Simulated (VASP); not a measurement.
# Ga₃Pt₂: crystal structure

Ga₃Pt₂ (space group P3̄m1, No. 164); a = 4.247 Å and c = 5.207 Å. Cell and atoms were relaxed with PBEsol in VASP.

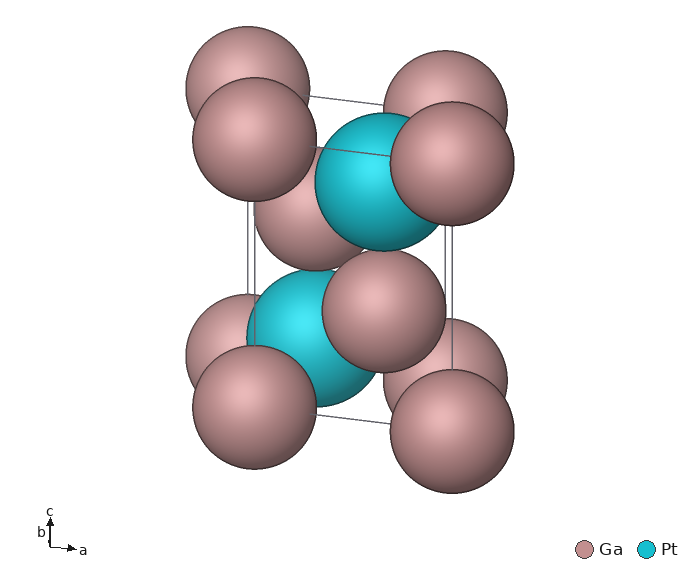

Balls are drawn so that nearest neighbours touch.

Of the 3 Ga atoms in the cell, 2 have five Pt neighbours, one at 2.50 Å and four at 2.65–2.70 Å. The other 1 has six Pt neighbours, 2.59 Å away. Around each Pt lie eight Ga and three Pt, eight at 2.50–2.70 Å and three at 2.98 Å.

The conventional cell holds 1 formula unit in 81.3 Å³, which makes a density of 12.23 g/cm³.

Run time: 4 min on 8 MPI ranks of Intel Xeon Platinum 8259CL at 2.50GHz (Skylake/Cascade Lake), shared host (VASP, cell relaxation, PBEsol, Ga3Pt2, 5 atoms, k-mesh 10×10×8, cutoff 520 eV).
